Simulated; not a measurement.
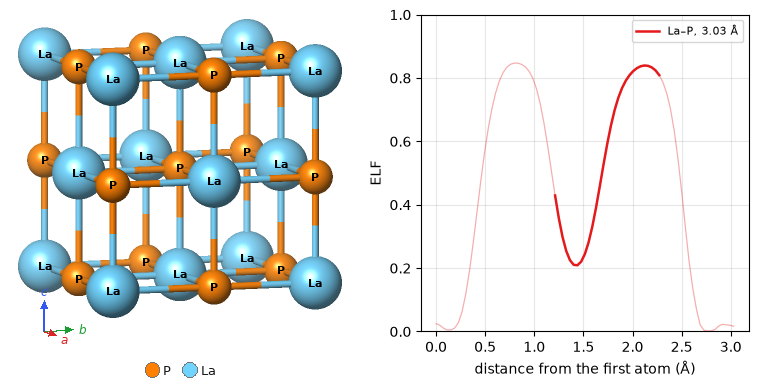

The picture shows: LaP. Electron localisation function along straight lines between neighbouring atoms. Thin, pale parts lie inside the atomic spheres. The structure is drawn too.

Space group Fm-3m.

All numbers below come from DFT, PAW plane waves, r2SCAN.

Core electrons are frozen (PAW), and the valence fields are smoothed inside the atomic spheres.

```
CELL_PARAMETERS angstrom
6.05900 0.00000 0.00000
0.00000 6.05900 0.00000
0.00000 0.00000 6.05900
ATOMIC_POSITIONS crystal
P 0.50000 0.00000 0.00000
P 0.00000 0.50000 0.00000
P 0.00000 0.00000 0.50000
P 0.50000 0.50000 0.50000
La 0.00000 0.00000 0.00000
La 0.50000 0.50000 0.00000
La 0.50000 0.00000 0.50000
La 0.00000 0.50000 0.50000
```

### What can be read from the curves?

La–P (3.03 Å): the ELF peaks at about 0.85 in the valence shell of P, 0.9 Å from its nucleus, and drops to about 0.20 between the two atoms.

Run time: the run behind this (2 atoms in its input) needed 27 s of wall time on one thread (processor not recorded). The program was a development build.
